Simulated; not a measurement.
# C4H8O: one molecule under many settings, part 2 of 2

Gaussian basis; the settings change from run to run. Earlier steps stand in the parts before.

### 7 r2SCAN0/6-31G

Set apart from the defaults: charge +1, multiplicity 2.

Input file in.yaml:

```yaml
crystal:
  periodic: [false, false, false]
  atoms:
    - {symbol: C, position_ang: [-0.871601, -1.653489, 1.014450]}
    - {symbol: C, position_ang: [0.323139, -0.767634, 1.097934]}
    - {symbol: C, position_ang: [0.625973, 0.192907, 0.232022]}
    - {symbol: O, position_ang: [-0.128680, 0.461746, -0.860786]}
    - {symbol: C, position_ang: [0.214290, 1.645756, -1.539377]}
    - {symbol: H, position_ang: [-0.580162, -2.702155, 0.895798]}
    - {symbol: H, position_ang: [-1.506202, -1.382049, 0.170818]}
    - {symbol: H, position_ang: [-1.471600, -1.594148, 1.927850]}
    - {symbol: H, position_ang: [1.016645, -0.909534, 1.919430]}
    - {symbol: H, position_ang: [1.516034, 0.807803, 0.349351]}
    - {symbol: H, position_ang: [-0.421825, 1.704036, -2.421586]}
    - {symbol: H, position_ang: [1.263653, 1.632987, -1.856896]}
    - {symbol: H, position_ang: [0.040936, 2.529175, -0.914308]}
basis:
  gaussian: {orbitals: 6-31G}
total_charge: 1
magnetization: {spin_polarized: true, initial_magnetization: 1}
hamiltonian: {xc: {name: r2SCAN0}}
```

Command:

```
$ dft run in.yaml --threads 4 --pin off --events-out ev --progress --plain --max-ram 10444MiB
```

Output, cut to the lines that bear on the results:

```text
Functional definition: r2SCAN0
  name "r2SCAN0"
  cite "Bursch, Neugebauer, Ehlert & Grimme, J. Chem. Phys. 156, 134105 (2022) doi:10.1063/5.0086040"
  cite "Furness, Kaplan, Ning, Perdew & Sun, J. Phys. Chem. Lett. 11, 8208 (2020) doi:10.1021/acs.jpclett.0c02405"
  cite "Furness, Kaplan, Ning, Perdew & Sun, J. Phys. Chem. Lett. 11, 9248 (2020) doi:10.1021/acs.jpclett.0c03077"
  parent r2scan
[...]
839 factors; integrals over basis functions are off by at most 2.1e-4 eV
[...]
mean field -6309.89210923 eV, -231.8842580156 hartree, gradient 3.6e-5 eV, S^2 0.760420; 0 other end points of the search recorded, 0 dependent functions left out
reference -6309.89211517 eV, -231.8842582342 hartree; 20, 19 occupied and 41, 42 virtual orbitals, 839 factors
Total energy: -6309.89211517 eV, -231.8842582342 hartree
```

Wall time 0.8 s (4 threads of AMD EPYC 9R45, shared host).

⟨S²⟩ 0.760.

### 8 rPW86-PBE/def2-SVPD

Set apart from the defaults: charge -1, multiplicity 2, rVV10 dispersion, relativity set to scalar, the search for lower states set to full.

in.yaml, as its differences from that of step 7:

```diff
@@ -17,5 +17,7 @@
 basis:
-  gaussian: {orbitals: 6-31G}
-total_charge: 1
+  gaussian: {orbitals: def2-SVPD}
+total_charge: -1
 magnetization: {spin_polarized: true, initial_magnetization: 1}
-hamiltonian: {xc: {name: r2SCAN0}}
+hamiltonian: {xc: {name: rPW86-PBE}, dispersion: rvv10, pseudopotentials: {relativity: scalar}}
+scf: {lower_state_search: full}
+output: {forces: true}
```

Launched as before.

Output, cut to the lines that bear on the results:

```text
Functional definition: rPW86-PBE+rVV10
  name "rPW86-PBE+rVV10"
  cite "Murray, Lee & Langreth, J. Chem. Theory Comput. 5, 2754 (2009) doi:10.1021/ct900365q"
  cite "Perdew, Burke & Ernzerhof, Phys. Rev. Lett. 77, 3865 (1996) doi:10.1103/PhysRevLett.77.3865"
  cite "Vydrov & Van Voorhis, J. Chem. Phys. 133, 244103 (2010) doi:10.1063/1.3521275"
  cite "Sabatini, Gorni & de Gironcoli, Phys. Rev. B 87, 041108(R) (2013) doi:10.1103/PhysRevB.87.041108"
  parent "pbe"
[...]
1373 factors; their error is unknown
[...]
a density is far from that of the atoms, so the factors are made again for it
1689 factors; integrals over basis functions are off by at most 9.5e-4 eV
mean field -6331.24872838 eV, -232.6690992935 hartree, gradient 2.3e-5 eV, S^2 0.750591; 0 other end points of the search recorded, 0 dependent functions left out
[...]
Atom 3 at    -0.128680     0.461746    -0.860786 Å, force    -0.359401    -0.458907    -0.117602 eV/Å
Atom 4 at     0.214290     1.645756    -1.539377 Å, force     0.001737     0.198776    -0.233035 eV/Å
Atom 5 at    -0.580162    -2.702155     0.895798 Å, force     0.120783    -0.594309    -0.073101 eV/Å
Atom 6 at    -1.506202    -1.382049     0.170818 Å, force    -0.281114     0.102572    -0.340972 eV/Å
Atom 7 at    -1.471600    -1.594148     1.927850 Å, force    -0.395144     0.006236     0.546019 eV/Å
Atom 8 at     1.016645    -0.909534     1.919430 Å, force     0.335245    -0.114288     0.445370 eV/Å
Atom 9 at     1.516034     0.807803     0.349351 Å, force     0.368641     0.246855     0.062110 eV/Å
Atom 10 at    -0.421825     1.704036    -2.421586 Å, force    -0.374220     0.045810    -0.541094 eV/Å
Atom 11 at     1.263653     1.632987    -1.856896 Å, force     0.556328     0.029762    -0.167711 eV/Å
Atom 12 at     0.040936     2.529175    -0.914308 Å, force    -0.073687     0.495821     0.372923 eV/Å
Dipole moment:     0.054377    -0.287175     0.350480 e Å
```

It took 26 s on 4 threads of AMD EPYC 9R45, shared host; peak memory 0.7 GiB.

Largest force 0.674 eV/Å, ⟨S²⟩ 0.751.

### 9 SVWN5/ANO-RCC-VTZP

This run has coordinates scaled by 0.96, finite nuclei.

Input file in.yaml:

```yaml
crystal:
  periodic: [false, false, false]
  atoms:
    - {symbol: C, position_ang: [-0.836737, -1.587350, 0.973872]}
    - {symbol: C, position_ang: [0.310214, -0.736929, 1.054016]}
    - {symbol: C, position_ang: [0.600934, 0.185191, 0.222741]}
    - {symbol: O, position_ang: [-0.123533, 0.443276, -0.826355]}
    - {symbol: C, position_ang: [0.205718, 1.579926, -1.477802]}
    - {symbol: H, position_ang: [-0.556955, -2.594069, 0.859967]}
    - {symbol: H, position_ang: [-1.445954, -1.326767, 0.163986]}
    - {symbol: H, position_ang: [-1.412736, -1.530382, 1.850736]}
    - {symbol: H, position_ang: [0.975979, -0.873153, 1.842652]}
    - {symbol: H, position_ang: [1.455392, 0.775491, 0.335377]}
    - {symbol: H, position_ang: [-0.404952, 1.635874, -2.324723]}
    - {symbol: H, position_ang: [1.213107, 1.567668, -1.782620]}
    - {symbol: H, position_ang: [0.039299, 2.428008, -0.877736]}
basis:
  gaussian: {orbitals: ANO-RCC-VTZP, nuclear_model: gaussian}
hamiltonian: {xc: {name: SVWN5}}
```

The command is unchanged.

Output:

```text
Functional definition: SVWN5
  name "SVWN5"
  cite "Dirac, Proc. Camb. Phil. Soc. 26, 376 (1930) doi:10.1017/S0305004100016108"
  cite "Slater, Phys. Rev. 81, 385 (1951) doi:10.1103/PhysRev.81.385"
  cite "Vosko, Wilk & Nusair, Can. J. Phys. 58, 1200 (1980) doi:10.1139/p80-159"
  exchange = slater_x
  correlation = vwn5_c
1528 factors; their error is unknown
mean field evaluation 1: about -6256.6504 eV, gradient 9.0e1 eV
mean field evaluation 2: about -6225.3251 eV, gradient 1.4e2 eV
mean field evaluation 4: about -6274.5660 eV, gradient 1.4e1 eV
mean field evaluation 8: about -6274.9731 eV, gradient 2.0e-1 eV
mean field evaluation 16: about -6274.9284 eV, gradient 1.7e-4 eV
mean field -6274.92839282 eV, -230.5993651369 hartree, gradient 4.7e-5 eV, S^2 0.000000; 0 other end points of the search recorded, 0 dependent functions left out
reference -6274.92847052 eV, -230.5993679925 hartree; 20, 20 occupied and 242, 242 virtual orbitals, 1528 factors
Total energy: -6274.92847052 eV, -230.5993679925 hartree
Relativity: scalar
```

It took 1.1 s on 4 threads of AMD EPYC 9R45, shared host.

### 10 B2GP-PLYP/def2-TZVP

Options: multiplicity 3.

Input file in.yaml:

```yaml
crystal:
  periodic: [false, false, false]
  atoms:
    - {symbol: C, position_ang: [-0.871601, -1.653489, 1.014450]}
    - {symbol: C, position_ang: [0.323139, -0.767634, 1.097934]}
    - {symbol: C, position_ang: [0.625973, 0.192907, 0.232022]}
    - {symbol: O, position_ang: [-0.128680, 0.461746, -0.860786]}
    - {symbol: C, position_ang: [0.214290, 1.645756, -1.539377]}
    - {symbol: H, position_ang: [-0.580162, -2.702155, 0.895798]}
    - {symbol: H, position_ang: [-1.506202, -1.382049, 0.170818]}
    - {symbol: H, position_ang: [-1.471600, -1.594148, 1.927850]}
    - {symbol: H, position_ang: [1.016645, -0.909534, 1.919430]}
    - {symbol: H, position_ang: [1.516034, 0.807803, 0.349351]}
    - {symbol: H, position_ang: [-0.421825, 1.704036, -2.421586]}
    - {symbol: H, position_ang: [1.263653, 1.632987, -1.856896]}
    - {symbol: H, position_ang: [0.040936, 2.529175, -0.914308]}
basis:
  gaussian: {orbitals: def2-TZVP}
magnetization: {spin_polarized: true, initial_magnetization: 2}
hamiltonian: {xc: {name: B2GP-PLYP}}
```

Launched as before.

Output, cut to the lines that bear on the results:

```text
Functional definition: B2GP-PLYP
  name "B2GP-PLYP"
  cite "Karton, Tarnopolsky, Lamère, Schatz & Martin, J. Phys. Chem. A 112, 12868 (2008) doi:10.1021/jp801805p"
  cite "Becke, Phys. Rev. A 38, 3098 (1988) doi:10.1103/PhysRevA.38.3098"
  cite "Lee, Yang & Parr, Phys. Rev. B 37, 785 (1988) doi:10.1103/PhysRevB.37.785"
[...]
1399 factors; integrals over basis functions are off by at most 1.2e-3 eV
[...]
mean field -6306.28381177 eV, -231.7516555299 hartree, gradient 7.7e-6 eV, S^2 2.014938; 0 other end points of the search recorded, 0 dependent functions left out
5 core orbitals not correlated: weight in the atoms' cores, before any rotation towards them, 1.000 or more for the frozen orbitals, at most 0.000 for the correlated occupied ones
reference -6306.28395195 eV, -231.7516606812 hartree; 16, 14 occupied and 182, 184 virtual orbitals, 1399 factors
second order -26.60831658 eV of doubles, -0.00000000 eV of singles
Total energy: -6315.86294592 eV, -232.1036822167 hartree
```

It took 1.9 s on 4 threads of AMD EPYC 9R45, shared host; peak memory 0.63 GiB.

⟨S²⟩ 2.015.

### 11 The runs in one table

```tsv
level	charge	multiplicity	geometry	functions	energy (eV)	time
revPBE/def2-SVP	0	1	relaxed	110	-6318.048	0.35 s
B97M-V/aug-cc-pVTZ	0	1	relaxed	414	-6329.371	5.5 s
r2SCANh/aug-cc-pVDZ	0	1	relaxed	187	-6321.375	5.5 s
SVWN5/def2-SVPD	-1	2	relaxed	167	-6264.065	3.8 s
HSE06/def2-SVP	-1	2	shaken	110	-6308.801	2.9 s
r2SCAN0/6-31G	1	2	relaxed	61	-6309.892	0.8 s
rPW86-PBE/def2-SVPD	-1	2	relaxed	167	-6331.249	26 s
SVWN5/ANO-RCC-VTZP	0	1	scaled	262	-6274.928	1.1 s
B2GP-PLYP/def2-TZVP	0	3	relaxed	203	-6315.863	1.9 s
```

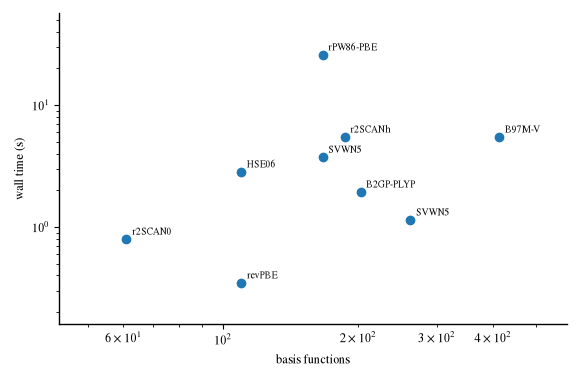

Wall time against the number of basis functions (shared host).

### 12 Outcome

The summary covers parts 1 to 2.

| quantity | value |
| --- | --- |
| runs | 9 |
| quickest | revPBE/def2-SVP, 0.35 s |
| slowest | rPW86-PBE/def2-SVPD, 26 s |
| spread of total energies, same state and geometry | 11.3 eV |
| dipole, same state and geometry | 1.18 to 1.37 D |

**Reading.** Run time spans a factor of 74, from revPBE/def2-SVP to rPW86-PBE/def2-SVPD. The jobs differ in tasks and options as well as level. The totals spread over 11 eV; they can't be compared across methods or bases. At the PBE0-D4/def2-TZVP geometry and in the same state, the sound runs without point charges leave forces up to 0.93 eV/Å (revPBE/def2-SVP). At that geometry and state the dipole changes by 15 % between the lowest and highest value.
